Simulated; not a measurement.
# CdCl2 (model structure) sheet: optical absorption, part 2 of 2

A sheet has no bulk dielectric constant, so the results for CdCl2 (model structure) are given per area. The structure is a model built here, which may or may not match a known phase.

DFT, PBE, plane-wave PAW, default files, scalar-relativistic, independent-particle optical response without local fields.

So far: The structure; Relaxation.

### Step 3. Ground state and bands

First the ground state: is it a metal or has it a gap?

This step: DFT, PBE, plane-wave PAW, default files, scalar-relativistic, ground state.

The cell differs from the one that the last finished run ended in (c 29.459 → 17.930 Å).

Input file input.yaml:

```yaml
crystal:
  lattice:
    - [4.074812197, 0.0, 0.0]
    - [0.0, 4.074812197, 0.0]
    - [0.0, 0.0, 17.93]
  atoms:
    - { symbol: Cd, position: [0.0, 0.0, 0.5] }
    - { symbol: Cl, position: [0.5, 0.0, 0.5816261657] }
    - { symbol: Cl, position: [0.0, 0.5, 0.4183738343] }
kpoints:
  mp_grid: { grid: [6, 6, 1] }
  band_path:
    path: [[0.5, 0.5, 0.0], [0.0, 0.0, 0.0], [0.0, 0.5, 0.0], [0.5, 0.5, 0.0]]
    npoints: 20
scf:
  occupations: { method: fermi_dirac, width: 0.05 }
  n_extra_bands: 7
hamiltonian:
  xc: pbe
  pseudopotentials: { kind: paw }
output:
  forces: true
  stress: true
  populations: true
  write_bands: true
  write_density: true
  write_potential: true
  elf: true
  volumetric_format: npy
```

Command:

```sh
$ dft run input.yaml --threads 4 --pin off --max-ram 8192MiB --backend cpu --events-out ev --progress --plain --runs-dir out
```

Numbers of over 12 decimals in the logs are rounded to 6 here.

What it wrote:

```text
[...]
Crystal: 3 atoms, lattice volume = 297.711 Å³
Basis set: ecut = 420 eV, 5851 PW (Γ), exchange–correlation on 60×60×240 points (8 copies of the dense FFT grid, shifted against one another)
Bands: 24, of which v1, the nominal top of the filled ones, is band 17 counted from 1 (16 counted from 0)
Symmetry: 8 space group operations
[...]
k-points: 10 of 36
[...]
SCF iter   1: F=—  HF=-10416.621401 eV  |F-HF|=—  |Δ(HF+E_count)|=         —  Δρ=3.82e-4  dr2=9.52e-4  ethr=1.77e-3  ⟨swp⟩=8.3  Hψ=1370  notcnv=0  defer=7
[...]
SCF iter   7: F=-10416.623958 eV  HF=-10416.623958 eV  |F-HF|=1.34e-9  |Δ(HF+E_count)|=   1.13e-7  Δρ=1.16e-6  dr2=4.32e-9  ethr=2.94e-10  ⟨swp⟩=16.4  Hψ=1884  notcnv=0
SCF 1 converged in 7 iterations: F = -10416.623958 eV  dr2 = 4.32e-9
[...]
NSCF: frozen V_eff on 61 k-points
WARN: The output density's exchange-correlation potential varies sharply where the density is thin. Do not read a vacuum level from v_tot or v_xc, or from such a field of the output density. On a cell that repeats whose density bears no net charge and no dipole along the vacuum's axis use v_es (v_loc + v_h of the components); under efield.dipole_correction with no amplitude use v_es + v_field, which holds any externa [...]
SCF converged after 7 iterations
Free energy (F): -10416.623958 eV
[...]
Internal energy: -10416.623958 eV  (E = F + TS)
E sigma→0 (E₀):  -10416.623958 eV
Fermi energy:    -3.118177 eV
[...]
--- Forces (eV/Å), atoms counted from 1 ---
  atom   1  Cd    -0.00000000     0.00000000     0.00000000
  atom   2  Cl     0.00000000     0.00000000     0.00086978
  atom   3  Cl     0.00000000     0.00000000    -0.00086978
  max |Σ_I F_I| component: 7.17e-27 eV/Å
--- Stress (GPa, compression-positive) ---
        0.002512       0.000000      -0.000000
        0.000000       0.002512       0.000000
       -0.000000       0.000000       0.001317
  P = ⅓ Tr σ = 0.0021 GPa (0.021 kbar)
--- Band table (eV; the first three rows and the last of 10) ---
  k-point 0: bands = [... 13 lower, -5.9307, -5.2766, -4.9968, -4.9968, -1.3513, 1.0171, 2.6488, 2.8149, ... 3 higher]
  k-point 1: bands = [... 13 lower, -5.8618, -5.3295, -5.1727, -5.0026, -0.9888, 1.5081, 2.7544, 2.9778, ... 3 higher]
  k-point 2: bands = [... 13 lower, -5.7135, -5.5469, -5.3418, -5.0236, -0.4479, 2.3532, 2.8492, 3.5334, ... 3 higher]
  k-point 9: bands = [... 13 lower, -6.0279, -6.0279, -5.7894, -5.6001, 0.9400, 1.9602, 1.9602, 4.7997, ... 3 higher]
--- Löwdin populations: 3 sites ---
  site symbol       q [e]
     0     Cd     18.6293
     1     Cl      7.5909
     2     Cl      7.5909
  spilling = 0.005556 (of n_electrons = 34.000000)
```

The job ended after 3.8 s (4 threads of Intel Xeon Platinum 8488C (Sapphire Rapids), shared host; peak memory 0.7 GiB).

Reading the cycles: dr2 is the Hartree energy of the density residual (eV), the measure of convergence; HF is the Harris–Foulkes estimate of the energy, which meets the free energy F at convergence.

Numbers from this step:

* free energy: -10416.6240 eV
* Fermi energy: -3.118 eV
* gap by band count: 3.645 eV
* electrons: 34
* symmetry operations: 8
* gap on the k-mesh: 3.645 eV
* gap on the path: 3.645 eV
* least direct gap on the path: 3.645 eV

There is a gap, 3.65 eV on the path, so no carriers' term is needed.

Electronic bands along the path, in eV, zero at the Fermi level; v1 is the highest filled band, c1 the lowest empty one:

```
point     v4     v3     v2     v1    c1    c2    c3    c4
    M  -2.91  -2.91  -2.67  -2.48  4.06  5.08  5.08  7.92
    Γ  -2.81  -2.16  -1.88  -1.88  1.77  4.13  5.77  5.93
    X  -2.51  -2.45  -2.36  -1.92  2.87  5.64  6.55  7.21
    M  -2.91  -2.91  -2.67  -2.48  4.06  5.08  5.08  7.92
```

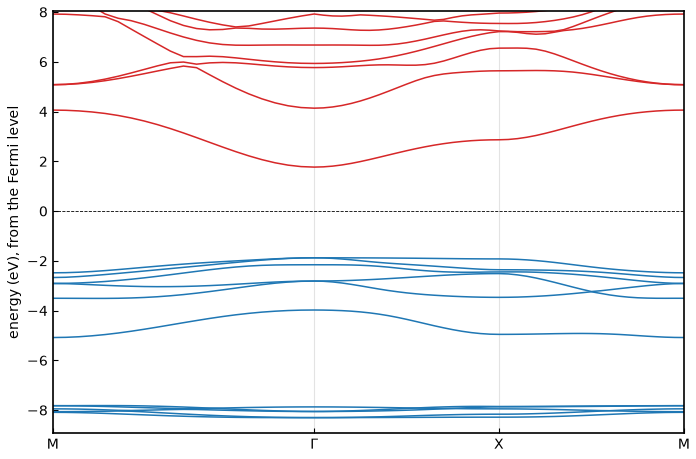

Electronic bands along the path; lines of filled and empty bands in two colours.

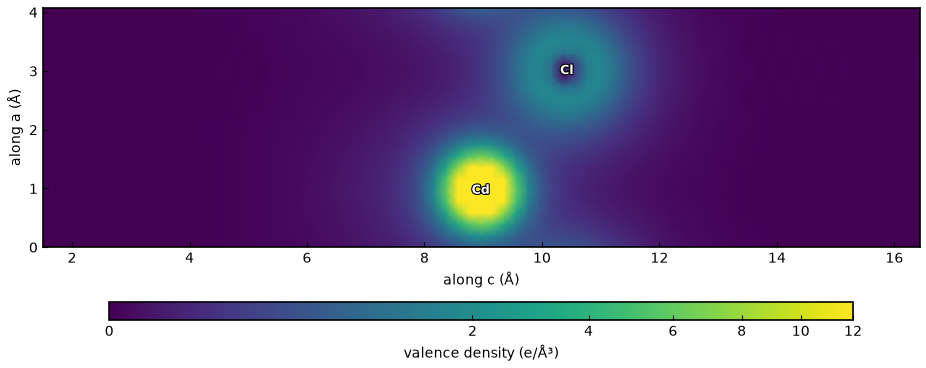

Valence density in the ca plane at fractional y = 0.000, with atoms of Cd and Cl within 0.2 Å of it. It is the smooth field of the valence electrons, not physical close to the nuclei. The map starts off the cell's origin, so that atoms lie inside it. The colour scale is stretched toward low values. The far vacuum is left out of the map.

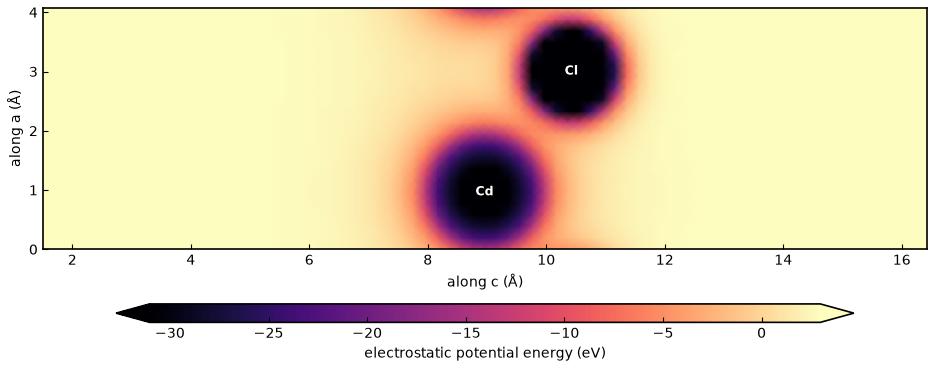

Electrostatic potential energy in the ca plane at fractional y = 0.000, with atoms of Cd and Cl within 0.2 Å of it. With pseudopotentials it is smooth inside the atoms' cores, unlike the true potential. The map starts off the cell's origin, so that atoms lie inside it. The far vacuum is left out of the map.

### Step 4. Spectrum

The spectrum is a sum over vertical transitions between filled and empty bands at the fixed density, so many empty bands are needed.

This step: DFT, PBE, plane-wave PAW, default files, scalar-relativistic, independent-particle optical response without local fields.

input.yaml, the sections that differ from step 3:

```yaml
kpoints:
  mp_grid: { grid: [6, 6, 1] }
scf:
  occupations: { method: fixed }
output:
  optics:
    e_range: [0, 15]
    de: 0.05
    sigma: 0.15
    nscf_kmesh: { grid: [14, 14, 1] }
    bands: { spectra_wanted_up_to: 15 }
# crystal, hamiltonian: as in step 3
```

What it wrote:

```text
[...]
Crystal: 3 atoms, lattice volume = 297.711 Å³
Basis set: ecut = 420 eV, 5851 PW (Γ)
Bands: 21, of which v1, the nominal top of the filled ones, is band 17 counted from 1 (16 counted from 0)
Symmetry: 8 space group operations
[...]
k-points: 10 of 36
[...]
SCF iter   1: F=—  HF=-10416.622178 eV  |F-HF|=—  |Δ(HF+E_count)|=         —  Δρ=3.37e-4  dr2=5.69e-4  ethr=1.77e-3  ⟨swp⟩=5.1  Hψ=993  notcnv=0  defer=15
[...]
SCF iter   9: F=-10416.623977 eV  HF=-10416.623977 eV  |F-HF|=1.46e-11  |Δ(HF+E_count)|=  3.64e-12  Δρ=1.86e-8  dr2=1.64e-12  ethr=1.00e-12  ⟨swp⟩=9.8  Hψ=966  notcnv=0
SCF 1 converged in 9 iterations: F = -10416.623977 eV  dr2 = 1.64e-12
[...]
output.optics: what the bands over the 62 summed would add to eps1, eps2 and the energy-loss function is held between a lower and an upper bound (8 Lanczos steps). eps1, eps2 and their loss function (loss_summed_bands) are given on every row as the summed bands alone make them. Along an axis, on a row where the two bounds hold the loss function to about 1 % of the greater of itself and 0.5 % of |1/eps|, its cell (loss_completed) is given, with the completed eps1 and eps2 that it is formed of (a cell that is left empty reads nan in the table and null in the record). The two bounds hold it so along every axis on all 301 rows up to 15.000 eV. [rest of the remark cut]
SCF converged after 9 iterations
Free energy (F): -10416.623977 eV
[...]
Internal energy: -10416.623977 eV  (E = F + TS)
E sigma→0 (E₀):  -10416.623977 eV
Fermi energy:    -4.996745 eV
[...]
--- Band table (eV; the first three rows and the last of 10) ---
  k-point 0: bands = [... 13 lower, -5.9307, -5.2766, -4.9967, -4.9967, -1.3513, 1.0170, 2.6462, 2.8171]
  k-point 1: bands = [... 13 lower, -5.8618, -5.3295, -5.1727, -5.0026, -0.9888, 1.5081, 2.7539, 2.9786]
  k-point 2: bands = [... 13 lower, -5.7134, -5.5469, -5.3417, -5.0236, -0.4479, 2.3535, 2.8493, 3.5328]
  k-point 9: bands = [... 13 lower, -6.0279, -6.0279, -5.7893, -5.6001, 0.9400, 1.9601, 1.9601, 4.7998]
```

Elapsed: 23 s, on 4 threads; peak memory 1.2 GiB; 89 s of CPU time.

Read-outs, printed or worked out from the files:

| Item | Value |
| --- | --- |
| static polarisability along x | 1.040 Å |
| onset (0.5 % absorbance, or the direct gap if higher) | 3.645 eV |
| strongest absorbance peak | 10.30 eV |
| peak absorbance | 12.01 % |
| least direct gap on the mesh | 3.645 eV |
| bands summed | 62 |
| spectra valid up to | 20.15 eV |
| program's estimate of the k-sum error in Im epsilon | 0.72 % |
| electrons in the f-sum | 15.36 |

The absorbance of the free sheet, E ∥ x or y has structure finer than the step of the table below, so its rows give means over 1 eV, whole bins alone (the curve runs from 0 to 15 eV). Peaks (eV: height): 5.4: 5.92, 8.1: 10.6, 8.7: 8.32, 10.3: 12.0, 12.5: 7.35.

Table of absorbance of the free sheet, E ∥ x or y by photon energy; means over each step:

```
photon energy (eV)  absorbance of the free sheet, E ∥ x or y (%)
                 2                                             0
                 3                                       0.00695
                 4                                          1.22
                 5                                          3.39
                 6                                          3.07
                 7                                          3.17
                 8                                          7.74
                 9                                          6.91
                10                                          9.58
                11                                          9.14
                12                                          5.73
                13                                          5.59
                14                                          4.67
```

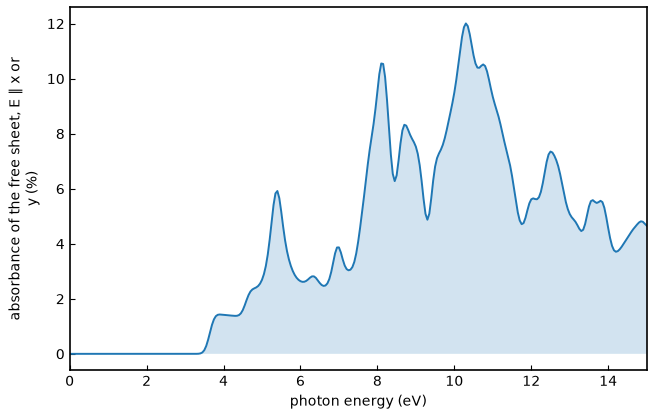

Absorbance of the free sheet, E ∥ x or y against photon energy.

The Im polarisability per area, E ∥ x or y has structure finer than the step of the table below, so its rows give means over 0.5 eV, whole bins alone (the curve runs from 0 to 15 eV). Peaks (eV: height): 5.40: 1.83, 8.10: 2.30, 8.70: 1.64, 10.30: 2.09, 12.50: 0.998.

Im polarisability per area, E ∥ x or y against photon energy; means over each step:

```
photon energy (eV)  Im polarisability per area, E ∥ x or y (Å)
               3.0                                      4.8e-6
               3.5                                       0.151
               4.0                                       0.557
               4.5                                       0.609
               5.0                                       0.966
               5.5                                        1.45
               6.0                                       0.743
               6.5                                       0.656
               7.0                                       0.790
               7.5                                       0.963
               8.0                                        1.98
               8.5                                        1.49
               9.0                                        1.36
               9.5                                        1.14
              10.0                                        1.69
              10.5                                        1.87
              11.0                                        1.49
              11.5                                       0.932
              12.0                                       0.746
              12.5                                       0.932
              13.0                                       0.675
              13.5                                       0.629
              14.0                                       0.545
              14.5                                       0.476
```

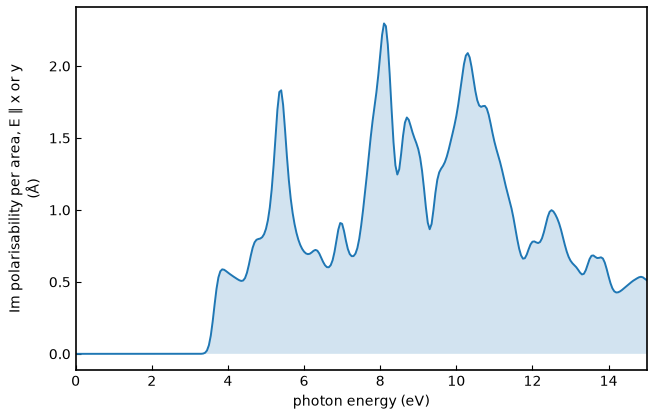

Im polarisability per area, E ∥ x or y, plotted against photon energy.

The Re polarisability per area, E ∥ x or y by photon energy:

```
photon energy (eV)  Re polarisability per area, E ∥ x or y (Å)
                 0                                        1.04
                 1                                        1.06
                 2                                        1.13
                 3                                        1.32
                 4                                        1.47
                 5                                        1.64
                 6                                       0.743
                 7                                        1.05
                 8                                        1.28
                 9                                       0.142
                10                                       0.634
                11                                      -0.631
                12                                      -0.314
                13                                      -0.507
                14                                      -0.489
                15                                      -0.260
```

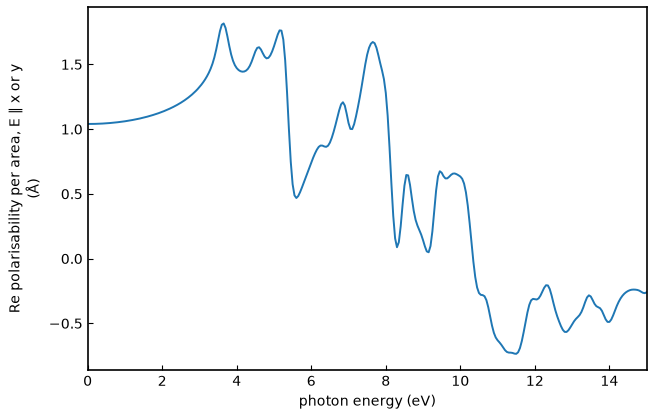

Re polarisability per area, E ∥ x or y against photon energy.

### Step 5. Static response with local fields

A static field by perturbation theory: the induced potential is included, and the Born charges come with it.

This step: DFT, PBE, plane-wave PAW, default files, scalar-relativistic, static field response by perturbation theory with local fields.

input.yaml, the sections that differ from step 4:

```yaml
crystal:
  lattice:
    - [4.074812197, 0.0, 0.0]
    - [0.0, 4.074812197, 0.0]
    - [0.0, 0.0, 17.93]
  atoms:
    - { symbol: Cd, position: [0.0, 0.0, 0.5] }
    - { symbol: Cl, position: [0.5, 0.0, 0.5816261657] }
    - { symbol: Cl, position: [0.0, 0.5, 0.4183738343] }
  periodic: [true, true, false]
dielectric: {}
# kpoints, scf, hamiltonian: as in step 4
# output: removed
```

What it wrote:

```text
[...]
Warning: crystal.symmetry: narrowed to the stabiliser of the run's FFT grids — unitary ops 8 → 4. A dielectric: run reduces its k-points by its symmetry operations and, unless it solves one direction alone, fills in the field directions that it does not solve by them, which is exact only for operations that map its FFT grids onto themselves: under any other, a row that it fills in would bear another direction's share of the grids' error, or an atom's Born charges a like atom's. Excluded: 4 operations. The run can therefore solve more perturbations, solve them on more k-points, or both, and cost more. [rest of the remark cut]
[...]
Crystal: 3 atoms, lattice volume = 492.382 Å³
Basis set: ecut = 420 eV, 9651 PW (Γ), exchange–correlation on 60×60×400 points (8 copies of the dense FFT grid, shifted against one another)
Bands: 21, of which v1, the nominal top of the filled ones, is band 17 counted from 1 (16 counted from 0)
Symmetry: 8 space group operations
k-points: 20 of 36 (irreducible under 1 space group operation, time reversal used)
[...]
SCF iter   1: F=—  HF=-10416.622153 eV  |F-HF|=—  |Δ(HF+E_count)|=         —  Δρ=3.08e-4  dr2=6.43e-4  ethr=1.77e-3  ⟨swp⟩=7.1  Hψ=2454  notcnv=0  defer=37
[...]
SCF iter   9: F=-10416.623956 eV  HF=-10416.623956 eV  |F-HF|=3.64e-12  |Δ(HF+E_count)|=  4.66e-10  Δρ=4.43e-8  dr2=1.30e-11  ethr=1.00e-12  ⟨swp⟩=17.2  Hψ=2439  notcnv=0
SCF 1 converged in 9 iterations: F = -10416.623956 eV  dr2 = 1.30e-11
[...]
DFPT response loops at Γ: preconditioner auto → none (the input reference at scf.mixing.eps_inf says where Resta's filter doesn't serve); β = 0.50; Broyden in place of MSR1
── the response to a field inside a basis, on 6×6×1 k-points: an SCF that follows is theirs, and a resumed run solves both again ──
Bands: 18, of which v1, the nominal top of the filled ones, is band 17 counted from 1 (16 counted from 0)
k-points: 9 of 36 (irreducible under 4 space group operations)
[...]
Eigensolver: Dense (9 Hₖ)
SCF iter   1: F=—  HF=-10416.618886 eV  |F-HF|=—  |Δ(HF+E_count)|=         —  Δρ=8.89e-5  dr2=6.18e-6  ethr=1.00e-1
[...]
SCF iter   4: F=-10416.618895 eV  HF=-10416.618895 eV  |F-HF|=1.16e-9  |Δ(HF+E_count)|=   6.94e-8  Δρ=1.14e-6  dr2=4.29e-9  ethr=8.93e-10
SCF 1 converged in 4 iterations: F = -10416.618895 eV  dr2 = 4.29e-9
[...]
SCF converged after 9 iterations
Free energy (F): -10416.623956 eV
[...]
Internal energy: -10416.623956 eV  (E = F + TS)
E sigma→0 (E₀):  -10416.623956 eV
Fermi energy:    -7.962036 eV
[...]
--- Band table (eV; the first three rows and the last of 20) ---
  k-point 0: bands = [... 13 lower, -8.8960, -8.2419, -7.9620, -7.9620, -4.3166, -1.9484 (-1.9484°), -0.2623, -0.2283]
  k-point 1: bands = [... 13 lower, -8.8271, -8.2948, -8.1380, -7.9679, -3.9541, -1.4575 (-1.4574°), -0.1938, -0.0171]
  k-point 2: bands = [... 13 lower, -8.6787, -8.5122, -8.3070, -7.9889, -3.4132, -0.6125 (-0.6125°), -0.1156, 0.5845]
  k-point 19: bands = [... 13 lower, -8.9932, -8.9932, -8.7547, -8.5654, -2.0253, -1.0051, -1.0051, 1.8344]
  ° read free of the cell's end (the report's vacuum.weakly_bound_levels)
--- Dielectric response (ions clamped): 3 representative field directions + reference, inside a basis on a mesh of 36 k-points (Σ response iterations 18) ---
  ε∞ (high-frequency dielectric tensor):
        1.382036     0.000000     0.000000
        0.000000     1.382036     0.000000
        0.000000     0.000000     1.123508
  α∞ (the layer's polarisability for a field applied outside it; Å, Gaussian; ε∞ is over the cell's 29.654 Å):
        0.901531     0.000000     0.000000
        0.000000     0.901531     0.000000
        0.000000     0.000000     0.291456
  Born effective charges Z* (e; rows j = field, columns β = displacement):
    site 0:
         2.32524    0.00000   -0.00000
         0.00000    2.32524    0.00000
         0.00000    0.00000    0.57455
    site 1:
        -1.74680    0.00000    0.00000
         0.00000   -0.57844    0.00000
        -0.00000    0.00000   -0.28728
    site 2:
        -0.57844    0.00000   -0.00000
         0.00000   -1.74680    0.00000
         0.00000    0.00000   -0.28728
  Z* charge neutrality: 3.504e-3 e pre-enforcement
  solved inside a basis spanned on kpoints, on 6×6×1 k-points, its susceptibility summed on 10×10×1: ε∞ is read to err by 1.4e-3, Z* by 2.3e-2 e (field_mesh: kpoints solves on kpoints); Z* is corrected for what the basis lacks
```

Run time: 31 s. Hardware: 4 threads; peak memory 1.6 GiB; 1.9 min of CPU time.

This step gave:

* static polarisability along x: 0.9015 Å

Polarisability per area with local fields (Å):

```
0.9015 0.0000 0.0000
0.0000 0.9015 0.0000
0.0000 0.0000 0.2915
```

Diagonal elements. Born, by row:

```
atom  Z*xx (e)  Z*yy (e)  Z*zz (e)
 Cd1     2.325     2.325     0.575
 Cl2    -1.747    -0.578    -0.287
 Cl3    -0.578    -1.747    -0.287
```

The principal values of the polarisability per area with local fields are 0.2915, 0.9015 and 0.9015 Å.

### Step 6. What came out

| Item | Value |
| --- | --- |
| gap on the path | 3.65 eV |
| least direct gap on the path | 3.65 eV |
| static polarisability along x | 1.04 Å |
| onset (0.5 % absorbance, or the direct gap if higher) | 3.65 eV |
| strongest absorbance peak | 10.3 eV |
| peak absorbance | 12.0 % |
| static polarisability along x (static response with local fields) | 0.901 Å |

In words: At this level (PBE, independent particles) the CdCl2 sheet has a static in-plane polarisability of 1.04 Å (0.90 Å with local fields) and absorbs 0.0 % of green light at normal incidence. The gap on the path is direct, 3.65 eV. Lines 0.15 eV wide carry a tail of absorption under the direct gap, past the threshold already at 3.60 eV. In the base run the highest peak of the absorbance is 12.0 % of normally incident light, at 10.30 eV (E ∥ x, up to 15 eV). With local fields and the functional's kernel the static response is 0.901 against 1.04 for independent particles (-13 %). In the base spectrum excitons and phonon-assisted transitions are missing, and so are local fields; PBE gaps are as a rule too small, which pulls the onset down and the polarisability up. In the base run ε includes the program's bounded estimate of what the bands above those summed add. In the base run the cell is 17.9 Å high, and the in-plane polarisability is (ε − 1) times that height over 4π; a run in another cell uses its own height.

[Logs are printed without paths, hosts, clocks, repeated set-up lines and the standing remarks that a program may print on its own settings, such as how far it seeks lower states.]

[Hosts, paths, dates, database ids (printed as entryN), source tags and the programs' standing remarks are cut or masked in the printed files.]
